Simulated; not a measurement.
# Counting the atoms in a cell of TiRh

TiRh (space group Cmcm, No. 63), with a = 5.870 Å, b = 9.098 Å and c = 4.344 Å. This is the relaxed structure, by PBEsol.

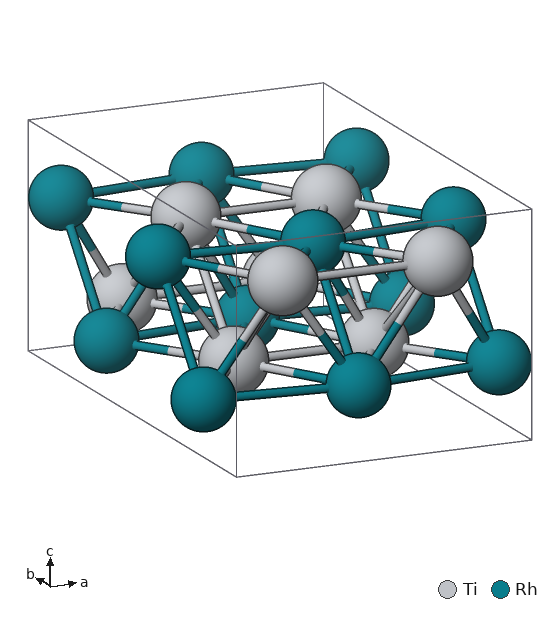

The picture shows more atoms than one cell owns: a corner is shared by eight cells, an edge by four and a face by two. That gives:

| element | place | drawn | share of each | atoms |
| --- | --- | --- | --- | --- |
| Ti | inside | 8 | 1 | 8 |
| Rh | on a face | 8 | 1/2 | 4 |
| Rh | inside | 4 | 1 | 4 |

So the cell holds 8 Ti and 8 Rh, which is eight formula units of TiRh.

Its volume is 231.97 Å³ and the atoms in it weigh 1206.18 u, so the density is 1206.18 × 1.6605 / 231.97 = 8.63 g/cm³.

Whether TiRh takes this structure at room conditions isn't tested here.

Measured cost: 24 s on 4 threads of Intel Xeon 6975P-C (Granite Rapids), shared host (cell relaxation, PBEsol, TiRh, 8 atoms, k-mesh 8×8×8, cutoff 420 eV).
